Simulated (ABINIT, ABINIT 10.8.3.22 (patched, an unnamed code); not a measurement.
## Quasiparticle gap of BeS (F-43m) in ABINIT

Wanted: ground state, empty states, screening and self-energy for BeS (F-43m).

Method: PBE and many-body steps on it, plane waves, in ABINIT 10.8.3.22 (patched build).

The database entry behind the starting cell differs from later determinations by our own check (0.1 to 0.3 % short, probably kX units), so it need not match the best structure at ambient conditions.

## Step 1: The starting structure

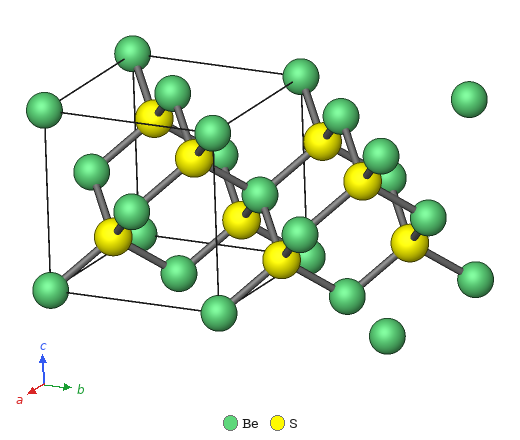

The starting structure, seen slightly off an axis (beryllium green, sulfur yellow). 1×2×1 cells are drawn. This picture shows the conventional cell, with its axes. Bonds to atoms that aren't drawn are left out. Some periodic images of atoms are drawn too.

The cell and positions come from the Crystallography Open Database and are kept as given unless a step says otherwise.

## Step 2: Ground state

This step: ABINIT 10.8.3.22 (patched build); DFT, PBE, plane waves, norm-conserving pseudopotentials.

The ground-state density comes first.

run.abi reads:

```
acell 3*1.0 Angstrom
rprim 
  0.000000000000 2.425000000000 2.425000000000
  2.425000000000 -0.000000000000 2.425000000000
  2.425000000000 2.425000000000 -0.000000000000
ntypat 2
znucl 4 16
natom 2
typat 1 2
xred 
  0.000000000000 0.000000000000 0.000000000000
  0.250000000000 0.250000000000 0.250000000000
pp_dirpath "pseudos"
pseudos "Be.upf, S.upf"
ecut 38
ngkpt 8 8 8
nshiftk 1
shiftk 0 0 0
kptopt 1
chksymbreak 0
nband 10
occopt 1
tolvrs 1e-10
nstep 60
prtwf 0
optforces 0
optstress 0
indata_prefix "in"
outdata_prefix "out"
tmpdata_prefix "tmp"
```

The run is started by

```sh
> abinit run.abi > log
```

Numbers of over 12 decimals in the logs are rounded to 6 here.

The program printed:

```text
.Version 10.8.3.22 of ABINIT. v10.8.2 released Aug 2026.

 Symmetries : space group F-4 3 m (#216); Bravais cF (face-center cubic)
================================================================================
 Values of the parameters that define the memory need of the present run
     intxc =       0    ionmov =       0      iscf =       7    lmnmax =       6
     lnmax =       6     mgfft =      36  mpssoang =       3    mqgrid =    3001
     natom =       2  nloc_mem =       1    nspden =       1   nspinor =       1
    nsppol =       1      nsym =      24    n1xccc =    2501    ntypat =       2
    occopt =       1   xclevel =       2
-    mband =          10        mffmem =           1         mkmem =          29
       mpw =        2180          nfft =       46656          nkpt =          29
================================================================================
  Rough estimation (10% accuracy) of disk space for files :
================================================================================

--------------------------------------------------------------------------------
------------- Echo of variables that govern the present computation ------------
--------------------------------------------------------------------------------
 -outvars: echo values of preprocessed input variables --------
            acell      1.8897261259E+00  1.8897261259E+00  1.8897261259E+00 Bohr

      chksymbreak           0
             ecut      3.80000000E+01 Hartree
-          fftalg         112

              ixc     -101130
              kpt      0.00000000E+00  0.00000000E+00  0.00000000E+00
                       1.25000000E-01  0.00000000E+00  0.00000000E+00
                       2.50000000E-01  0.00000000E+00  0.00000000E+00
                       3.75000000E-01  0.00000000E+00  0.00000000E+00
                       5.00000000E-01  0.00000000E+00  0.00000000E+00
                       1.25000000E-01  1.25000000E-01  0.00000000E+00
                       2.50000000E-01  1.25000000E-01  0.00000000E+00
                       3.75000000E-01  1.25000000E-01  0.00000000E+00
                       5.00000000E-01  1.25000000E-01  0.00000000E+00
   [... 18 further rows ...]
                      -3.75000000E-01  5.00000000E-01  1.25000000E-01
                      -2.50000000E-01  5.00000000E-01  2.50000000E-01
         kptrlatt        8    0    0      0    8    0      0    0    8
          kptrlen      5.18460405E+01
P           mkmem          29
            natom           2
            nband          10
            ngfft          36      36      36
             nkpt          29
            nstep          60
             nsym          24
           ntypat           2
              occ      2.000000  2.000000  2.000000  2.000000  2.000000  0.000000
                       0.000000  0.000000  0.000000  0.000000
        optforces           0
        optstress           0
            prtwf           0
            rprim      0.0000000000E+00  2.4250000000E+00  2.4250000000E+00
[...]
spgroup         216

           tolvrs      1.00000000E-10

             xred      0.0000000000E+00  0.0000000000E+00  0.0000000000E+00
[...]
znucl        4.00000   16.00000

================================================================================

 chkinp: Checking input parameters for consistency.

================================================================================
== DATASET  1 ==================================================================
-   mpi_nproc: 1, omp_nthreads: -1 (-1 if OMP is not activated)

--- !DatasetInfo
iteration_state: {dtset: 1, }
dimensions: {natom: 2, nkpt: 29, mband: 10, nsppol: 1, nspinor: 1, nspden: 1, mpw: 2180, }
cutoff_energies: {ecut:  38.0, pawecutdg:  -1.0, }
electrons: {nelect:   1.00000000E+01, charge:   0.00000000E+00, occopt:   1.00000000E+00, tsmear:   1.00000000E-02, }

 Real(R)+Recip(G) space primitive vectors, cartesian coordinates (Bohr,Bohr^-1):
 R(1)=  0.0000000  4.5825859  4.5825859  G(1)= -0.1091087  0.1091087  0.1091087
 R(2)=  4.5825859  0.0000000  4.5825859  G(2)=  0.1091087 -0.1091087  0.1091087
 R(3)=  4.5825859  4.5825859  0.0000000  G(3)=  0.1091087  0.1091087 -0.1091087
 Unit cell volume ucvol=  1.9246946E+02 bohr^3
 Angles (23,13,12)=  6.00000000E+01  6.00000000E+01  6.00000000E+01 degrees

 getcut: wavevector=  0.0000  0.0000  0.0000  ngfft=  36  36  36
         ecut(hartree)=     38.000   => boxcut(ratio)=   2.00180

--- Pseudopotential description ------------------------------------------------
- Be Generated using ONCVPSP code by D. R. Hamann
-  4.00000   4.00000  171031                  znucl, zion, pspdat
12 -101130 1 -1 1358                          pspcod,pspxc,lmax,lloc,mmax
     nproj     2     2     0
  pspatm : epsatm=    3.09777737
         --- l  ekb(1:nproj) -->
[...]
pspatm: atomic psp has been read  and splines computed

- S Generated using ONCVPSP code by D. R. Hamann
- 16.00000   6.00000  171031                  znucl, zion, pspdat
12 -101130 2 -1 1146                          pspcod,pspxc,lmax,lloc,mmax
     nproj     2     2     2
  pspatm : epsatm=    9.01821529
         --- l  ekb(1:nproj) -->
[...]
2   -3.547662   -0.986524
 pspatm: atomic psp has been read  and splines computed

   1.21159927E+02                                ecore*ucvol(ha*bohr**3)
--------------------------------------------------------------------------------

_setup2: Arith. and geom. avg. npw (full set) are    2154.486    2154.466

================================================================================

--- !BeginCycle
iteration_state: {dtset: 1, }
solver: {iscf: 7, nstep: 60, nline: 4, wfoptalg: 0, }
tolerances: {tolvrs: 1.00E-10, }

     iter   Etot(hartree)      deltaE(h)  residm     vres2
 ETOT  1  -25.055133766644    -2.506E+01 4.948E-02 1.829E+01
 ETOT  2  -25.069651560388    -1.452E-02 2.589E-03 1.810E+00
 ETOT  3  -25.069909014586    -2.575E-04 5.272E-04 7.820E-02
 ETOT  4  -25.069917782219    -8.768E-06 2.410E-04 1.248E-03
 ETOT  5  -25.069917860778    -7.856E-08 1.100E-04 4.469E-05
 ETOT  6  -25.069917862703    -1.925E-09 7.436E-05 8.136E-07
 ETOT  7  -25.069917862734    -3.036E-11 9.569E-05 5.788E-09
 ETOT  8  -25.069917862733     4.334E-13 6.185E-05 1.885E-10
 ETOT  9  -25.069917862735    -1.538E-12 7.665E-05 7.981E-12

 At SCF step    9       vres2   =  7.98E-12 < tolvrs=  1.00E-10 =>converged.

--- !ResultsGS
iteration_state: {dtset: 1, }
comment   : Summary of ground state results
lattice_vectors:
- [  0.0000000,   4.5825859,   4.5825859, ]
- [  4.5825859,  -0.0000000,   4.5825859, ]
- [  4.5825859,   4.5825859,  -0.0000000, ]
lattice_lengths: [   6.48076,    6.48076,    6.48076, ]
lattice_angles: [ 60.000,  60.000,  60.000, ] # degrees, (23, 13, 12)
lattice_volume:   1.9246946E+02
convergence: {deltae: -1.538E-12, res2:  7.981E-12, residm:  7.665E-05, diffor:  0.000E+00, }
etotal    :  -2.50699179E+01
entropy   :   0.00000000E+00
fermie    :   1.40452550E-01
cartesian_stress_tensor: null
pressure_GPa: null
xred      :
- [  0.0000E+00,   0.0000E+00,   0.0000E+00, Be]
- [  2.5000E-01,   2.5000E-01,   2.5000E-01,  S]
cartesian_forces: null
force_length_stats: {min: null, max: null, mean: null, }

 Integrated electronic density in atomic spheres:
 ------------------------------------------------
 Atom  Sphere_radius  Integrated_density
    1        2.00000          3.18984406
    2        2.00000          4.04088644
================================================================================

 ----iterations are completed or convergence reached----

 Mean square residual over all n,k,spin=   36.626E-08; max=  76.654E-06
 reduced coordinates (array xred) for    2 atoms
       0.000000000000      0.000000000000      0.000000000000
       0.250000000000      0.250000000000      0.250000000000
 rms dE/dt=  0.0000E+00; max dE/dt=  0.0000E+00; dE/dt below (all hartree)
    1       0.000000000000      0.000000000000      0.000000000000
    2       0.000000000000      0.000000000000      0.000000000000

 cartesian coordinates (angstrom) at end:
    1      0.000000     0.000000     0.000000
    2      1.212500     1.212500     1.212500
 length scales=  1.889726125908  1.889726125908  1.889726125908 bohr
              =  1.000000000000  1.000000000000  1.000000000000 angstroms
 prteigrs : about to open file out_EIG
 Fermi (or HOMO) energy (hartree) =   0.14045   Average Vxc (hartree)=  -0.36590
 Eigenvalues (hartree) for nkpt=  29  k points:
 kpt#   1, nband= 10, wtk=  0.00195, kpt=  0.0000  0.0000  0.0000 (reduced coord)
  -3.49631   -0.36259    0.14045    0.14045    0.14045    0.34860    0.34860    0.34860
   0.35691    0.60540
 prteigrs : prtvol=0 or 1, do not print more k-points.

--- !EnergyTerms
iteration_state     : {dtset: 1, }
comment             : Components of total free energy in Hartree
kinetic             :  1.25773700079126E+01
hartree             :  3.78764935373910E+00
xc                  : -5.64138539611635E+00
Ewald energy        : -1.51064138871186E+01
psp_core            :  6.29502088146515E-01
local_psp           : -1.39704399532398E+01
non_local_psp       : -7.34620007605828E+00
total_energy        : -2.50699178627349E+01
total_energy_eV     : -6.82187218117899E+02
band_energy         : -7.38339146156938E+00

== END DATASET(S) ==============================================================
================================================================================

 -outvars: echo values of variables after computation  --------
           etotal     -2.5069917863E+01
            nband          10
             nkpt          29
          spgroup         216
 [... the other variables as echoed above ...]

 Calculation completed.
```

It took 25 s on 1 MPI rank of Arm Neoverse N1, shared host; peak memory 0.07 GiB.

Numbers from this step:

| Item | Value |
| --- | --- |
| total energy | -682.1872 eV |
| gap | 3.114 eV |
| k of the valence top | 0, 0, 0 |
| k of the conduction bottom | 0.5, 0.5, 0 |
| least direct gap | 5.664 eV |

The gap is indirect, with the least direct gap 2.55 eV higher.

## Step 3: Bands along the symmetry lines

Levels along a band path, at the cheap level, show where the edges lie and whether the meshes to come will hold them.

run.abi reads:

```
acell 3*1.0 Angstrom
rprim 
  0.000000000000 2.425000000000 2.425000000000
  2.425000000000 -0.000000000000 2.425000000000
  2.425000000000 2.425000000000 -0.000000000000
ntypat 2
znucl 4 16
natom 2
typat 1 2
xred 
  0.000000000000 0.000000000000 0.000000000000
  0.250000000000 0.250000000000 0.250000000000
pp_dirpath "pseudos"
pseudos "Be.upf, S.upf"
ecut 38
iscf -2
irdden 1
kptopt 0
nkpt 50
kpt 
  0.00000000 0.00000000 0.00000000
  -0.06250000 -0.06250000 0.00000000
  -0.12500000 -0.12500000 0.00000000
  -0.18750000 -0.18750000 0.00000000
  -0.25000000 -0.25000000 0.00000000
  -0.31250000 -0.31250000 0.00000000
  -0.37500000 -0.37500000 0.00000000
  -0.43750000 -0.43750000 0.00000000
  -0.50000000 -0.50000000 0.00000000
  -0.48437500 -0.48437500 0.03125000
  -0.46875000 -0.46875000 0.06250000
  -0.45312500 -0.45312500 0.09375000
  -0.43750000 -0.43750000 0.12500000
  -0.42187500 -0.42187500 0.15625000
  -0.40625000 -0.40625000 0.18750000
  -0.39062500 -0.39062500 0.21875000
  -0.37500000 -0.37500000 0.25000000
  -0.37500000 0.00000000 0.37500000
  -0.32812500 0.00000000 0.32812500
  -0.28125000 0.00000000 0.28125000
  -0.23437500 0.00000000 0.23437500
  -0.18750000 0.00000000 0.18750000
  -0.14062500 0.00000000 0.14062500
  -0.09375000 0.00000000 0.09375000
  -0.04687500 0.00000000 0.04687500
  0.00000000 0.00000000 0.00000000
  0.00000000 0.00000000 0.06250000
  0.00000000 0.00000000 0.12500000
  0.00000000 0.00000000 0.18750000
  0.00000000 0.00000000 0.25000000
  0.00000000 0.00000000 0.31250000
  0.00000000 0.00000000 0.37500000
  0.00000000 0.00000000 0.43750000
  -0.00000000 -0.00000000 0.50000000
  -0.06250000 -0.03125000 0.46875000
  -0.12500000 -0.06250000 0.43750000
  -0.18750000 -0.09375000 0.40625000
  -0.25000000 -0.12500000 0.37500000
  -0.31250000 -0.15625000 0.34375000
  -0.37500000 -0.18750000 0.31250000
  -0.43750000 -0.21875000 0.28125000
  -0.50000000 -0.25000000 0.25000000
  -0.50000000 -0.28125000 0.21875000
  -0.50000000 -0.31250000 0.18750000
  -0.50000000 -0.34375000 0.15625000
  -0.50000000 -0.37500000 0.12500000
  -0.50000000 -0.40625000 0.09375000
  -0.50000000 -0.43750000 0.06250000
  -0.50000000 -0.46875000 0.03125000
  -0.50000000 -0.50000000 0.00000000
istwfk *1
nband 12
nbdbuf 2
tolwfr 1e-08
nstep 40
prtwf 0
prtvol 0
indata_prefix "in"
outdata_prefix "out"
tmpdata_prefix "tmp"
```

The run is started by

```sh
> abinit run.abi > log
```

The program printed:

```text
.Version 10.8.3.22 of ABINIT. v10.8.2 released Aug 2026.

 Symmetries : space group F-4 3 m (#216); Bravais cF (face-center cubic)
[... echo of the input left out ...]
== DATASET  1 ==================================================================
-   mpi_nproc: 1, omp_nthreads: -1 (-1 if OMP is not activated)

--- !DatasetInfo
iteration_state: {dtset: 1, }
dimensions: {natom: 2, nkpt: 50, mband: 12, nsppol: 1, nspinor: 1, nspden: 1, mpw: 2180, }
cutoff_energies: {ecut:  38.0, pawecutdg:  -1.0, }
electrons: {nelect:   1.00000000E+01, charge:   0.00000000E+00, occopt:   1.00000000E+00, tsmear:   1.00000000E-02, }

 Real(R)+Recip(G) space primitive vectors, cartesian coordinates (Bohr,Bohr^-1):
 R(1)=  0.0000000  4.5825859  4.5825859  G(1)= -0.1091087  0.1091087  0.1091087
 R(2)=  4.5825859  0.0000000  4.5825859  G(2)=  0.1091087 -0.1091087  0.1091087
 R(3)=  4.5825859  4.5825859  0.0000000  G(3)=  0.1091087  0.1091087 -0.1091087
 Unit cell volume ucvol=  1.9246946E+02 bohr^3
 Angles (23,13,12)=  6.00000000E+01  6.00000000E+01  6.00000000E+01 degrees

 getcut: wavevector=  0.0000  0.0000  0.0000  ngfft=  36  36  36
         ecut(hartree)=     38.000   => boxcut(ratio)=   2.00180

--- Pseudopotential description ------------------------------------------------
- Be Generated using ONCVPSP code by D. R. Hamann
-  4.00000   4.00000  171031                  znucl, zion, pspdat
12 -101130 1 -1 1358                          pspcod,pspxc,lmax,lloc,mmax
     nproj     2     2     0
  pspatm : epsatm=    3.09777737
         --- l  ekb(1:nproj) -->
             0   -6.963791   -2.566656
             1   -2.597416   -0.573818
 pspatm: atomic psp has been read  and splines computed

- S Generated using ONCVPSP code by D. R. Hamann
- 16.00000   6.00000  171031                  znucl, zion, pspdat
12 -101130 2 -1 1146                          pspcod,pspxc,lmax,lloc,mmax
     nproj     2     2     2
  pspatm : epsatm=    9.01821529
         --- l  ekb(1:nproj) -->
             0    6.763951    0.574108
[...]
pspatm: atomic psp has been read  and splines computed

--------------------------------------------------------------------------------

================================================================================
 prteigrs : about to open file out_EIG
 Non-SCF case, kpt    1 (  0.00000  0.00000  0.00000), residuals and eigenvalues=
  5.03E-09  3.05E-09  1.37E-09  4.81E-09  6.29E-09  1.76E-09  2.63E-09  4.09E-09
  2.33E-09  4.48E-09  5.33E-09  1.71E-06
 -3.4963E+00 -3.6259E-01  1.4045E-01  1.4045E-01  1.4045E-01  3.4860E-01
  3.4860E-01  3.4860E-01  3.5691E-01  6.0540E-01  6.0540E-01  6.8921E-01
 Non-SCF case, kpt    2 ( -0.06250 -0.06250  0.00000), residuals and eigenvalues=
  2.80E-09  7.91E-09  3.81E-09  9.03E-09  9.62E-09  9.61E-09  3.35E-09  6.05E-09
  1.96E-09  4.30E-09  9.13E-09  4.83E-07
 -3.4963E+00 -3.6040E-01  1.3025E-01  1.3428E-01  1.3428E-01  3.4211E-01
[...]
Non-SCF case, kpt    3 ( -0.12500 -0.12500  0.00000), residuals and eigenvalues=
  7.04E-09  1.85E-09  4.99E-09  3.28E-09  4.45E-09  2.59E-09  2.36E-09  3.84E-09
  2.06E-09  4.54E-09  9.82E-09  1.06E-06
[...]
Non-SCF case, kpt   49 ( -0.50000 -0.46875  0.03125), residuals and eigenvalues=
[...]
Non-SCF case, kpt   50 ( -0.50000 -0.50000  0.00000), residuals and eigenvalues=
[...]
-3.4963E+00 -2.8364E-01 -4.3696E-02  4.3492E-02  4.3492E-02  2.5487E-01
  3.2119E-01  6.0865E-01  6.0865E-01  7.1239E-01  7.2915E-01  7.5343E-01

--- !ResultsGS
iteration_state: {dtset: 1, }
comment   : Summary of ground state results
lattice_vectors:
- [  0.0000000,   4.5825859,   4.5825859, ]
- [  4.5825859,  -0.0000000,   4.5825859, ]
- [  4.5825859,   4.5825859,  -0.0000000, ]
lattice_lengths: [   6.48076,    6.48076,    6.48076, ]
lattice_angles: [ 60.000,  60.000,  60.000, ] # degrees, (23, 13, 12)
lattice_volume:   1.9246946E+02
convergence: {deltae:  0.000E+00, res2:  0.000E+00, residm:  9.989E-09, diffor:  0.000E+00, }
etotal    :  -2.50699179E+01
entropy   :   0.00000000E+00
fermie    :   1.40452550E-01
cartesian_stress_tensor: null
pressure_GPa: null
xred      :
- [  0.0000E+00,   0.0000E+00,   0.0000E+00, Be]
- [  2.5000E-01,   2.5000E-01,   2.5000E-01,  S]
cartesian_forces: null
force_length_stats: {min: null, max: null, mean: null, }

 Integrated electronic density in atomic spheres:
 ------------------------------------------------
 Atom  Sphere_radius  Integrated_density
[...]
================================================================================

 ----iterations are completed or convergence reached----

 Mean square residual over all n,k,spin=   46.529E-10; max=  99.888E-10
 reduced coordinates (array xred) for    2 atoms
       0.000000000000      0.000000000000      0.000000000000
       0.250000000000      0.250000000000      0.250000000000

 cartesian coordinates (angstrom) at end:
[...]
length scales=  1.889726125908  1.889726125908  1.889726125908 bohr
              =  1.000000000000  1.000000000000  1.000000000000 angstroms
 prteigrs : about to open file out_EIG
 Eigenvalues (hartree) for nkpt=  50  k points:
 kpt#   1, nband= 12, wtk=  1.00000, kpt=  0.0000  0.0000  0.0000 (reduced coord)
[...]
kpt#   2, nband= 12, wtk=  1.00000, kpt= -0.0625 -0.0625  0.0000 (reduced coord)
[...]
kpt#   3, nband= 12, wtk=  1.00000, kpt= -0.1250 -0.1250  0.0000 (reduced coord)
[...]
kpt#  49, nband= 12, wtk=  1.00000, kpt= -0.5000 -0.4687  0.0313 (reduced coord)
  -3.49633   -0.28357   -0.04313    0.04219    0.04231    0.25804    0.32376    0.60522
   0.60548    0.70512    0.71640    0.75108
 kpt#  50, nband= 12, wtk=  1.00000, kpt= -0.5000 -0.5000  0.0000 (reduced coord)
  -3.49633   -0.28364   -0.04370    0.04349    0.04349    0.25487    0.32119    0.60865
   0.60865    0.71239    0.72915    0.75343

== END DATASET(S) ==============================================================
================================================================================

 -outvars: echo values of variables after computation  --------
            nband          12
             nkpt          50
          spgroup         216
 [... the other variables as echoed above ...]

 Calculation completed.
```

Run time: 23 s. Hardware: 1 MPI rank; peak memory 0.08 GiB.

This step gave:

```
gap                        : 3.114 eV
k of the valence top       : 0, 0, 0
k of the conduction bottom : -0.5, -0.5, 0
least direct gap           : 5.655 eV
```

The gap is 3.114 eV, as in the run before at this level.

The electronic bands at the labelled points (eV, zero at the top of the highest filled band; v1 is the highest filled band, c1 the lowest empty one):

```tsv
point	v4	v3	v2	v1	c1	c2	c3	c4
Γ	-13.69	0.00	0.00	0.00	5.66	5.66	5.66	5.89
X	-11.54	-5.01	-2.64	-2.64	3.11	4.92	12.74	12.74
U	-11.55	-4.55	-4.09	-2.19	4.36	7.50	10.53	11.34
jump to K	-11.55	-4.55	-4.09	-2.19	4.36	7.50	10.53	11.34
Γ	-13.69	0.00	0.00	0.00	5.66	5.66	5.66	5.89
L	-12.08	-5.78	-1.03	-1.03	5.48	6.55	6.55	11.22
W	-11.49	-4.24	-3.86	-3.34	6.46	8.08	8.44	8.84
X	-11.54	-5.01	-2.64	-2.64	3.11	4.92	12.74	12.74
```

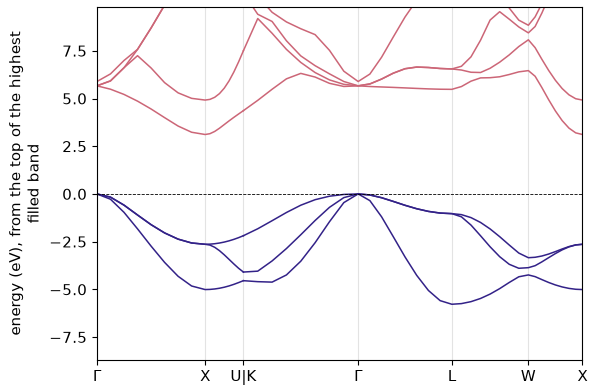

Electronic bands along the path; lines of filled and empty bands in two colours.

(Part 1 of 2 ends here.)

[Paths, hosts, dates, memory and timing lines, banners, echoed tables and standing remarks are left out of the program output.]

[Logs are printed without paths, hosts, clocks, repeated set-up lines and the standing remarks that a program may print on its own settings, such as how far it seeks lower states.]

[Runs of the session that timed out or met a known fault of the program may be left out.]

[Hosts, paths, dates, database ids (printed as entryN), source tags and the programs' standing remarks are cut or masked in the printed files.]

[G0W0 gaps are taken among the corrected bands and points alone; a level outside them can change the order at an edge.]

[Where the unnamed code stands beside ABINIT at settings called matched, ABINIT's density can come from a denser mesh and the files from another edition; pairs whose starting gaps differed by over 0.03 eV were left out, so agreement reads better than it is.]
